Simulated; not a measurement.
# Relaxation around an Al interstitial in Al₂O₃

An Al interstitial in Al₂O₃, a crystal with space group R3̄c: charge state +3, in a supercell of 81 atoms. The atoms were relaxed with PBEsol.

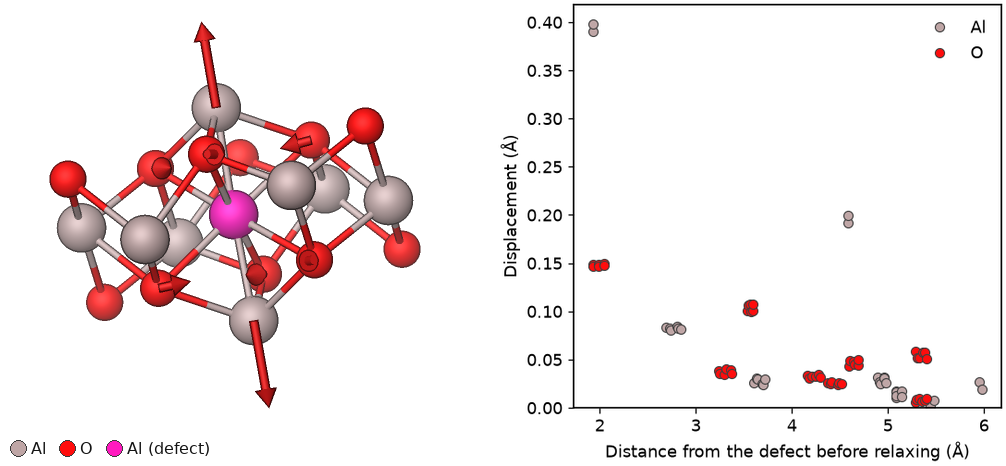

Left: the surroundings of the defect before relaxing, with arrows 4 times as long as the displacements. Right: how far each other atom moves.

The nearest neighbours of the Al atom are two Al and six O. Some of them move toward it and others away: Al from 1.93 Å to 2.32 Å; O from 1.93–2.04 Å to 1.87 Å. The largest displacement of another atom is 0.40 Å; beyond 4.8 Å, half the shortest distance between a defect and its periodic image, no atom moves by more than 0.06 Å.

The run (relaxation of atoms, PBEsol, Al11O16, 81 atoms, charge +3, k-mesh 1×1×1, cutoff 420 eV) took 25 s on 8 threads of Arm Neoverse V2, shared host.
